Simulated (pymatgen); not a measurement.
# LiTi₂O₄: X-ray and neutron lines compared

LiTi₂O₄ (space group Imm2, No. 44); a = 3.838 Å, b = 4.065 Å and c = 9.121 Å (computed by DFT). The two patterns below are simulations from the same structure, for Cu Kα radiation (1.5418 Å) and neutrons of 2.52 Å (without magnetic scattering). The axis d doesn’t depend on the wavelength, so lines of the same planes stand at the same place.

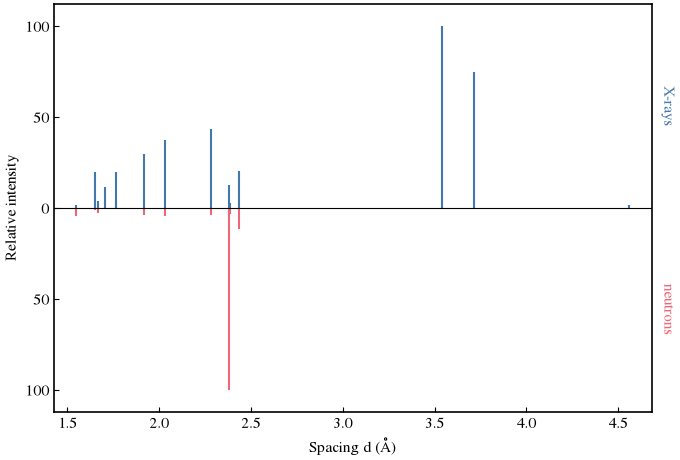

In the range that both cover, (101) (d = 3.538 Å) is the strongest line with X-rays and (112) (d = 2.381 Å) with neutrons. (112) goes from 12 % with X-rays to 100 % with neutrons. (101) goes from 100 % with X-rays to 1 % with neutrons. X-rays scatter from electrons, so Ti with 22 of them outweighs Li with 3, and the atoms' scattering falls off towards small d. Neutrons scatter from nuclei, without such a fall-off, and with scattering lengths that have nothing to do with the number of electrons: −3.4 fm for Ti, 5.8 fm for O and −1.9 fm for Li. The negative sign of Ti and Li means a phase opposite to that of the other nuclei. The X-ray pattern was computed with B factors of 1.2 to 1.8 Å², the neutron pattern with the atoms at rest. Both patterns are scaled to their strongest line in the range shown; lines under about 0.5 % are missing. The structure is taken as given: this run doesn't tell whether it is the form that the compound takes at room conditions.

Run times and hardware (pymatgen, LiTi2O4), all on 1 thread of Arm Neoverse V1, shared host:

| run | wall time |
| --- | --- |
| X-ray powder pattern | 1.4 s |
| neutron powder pattern | 1.4 s |
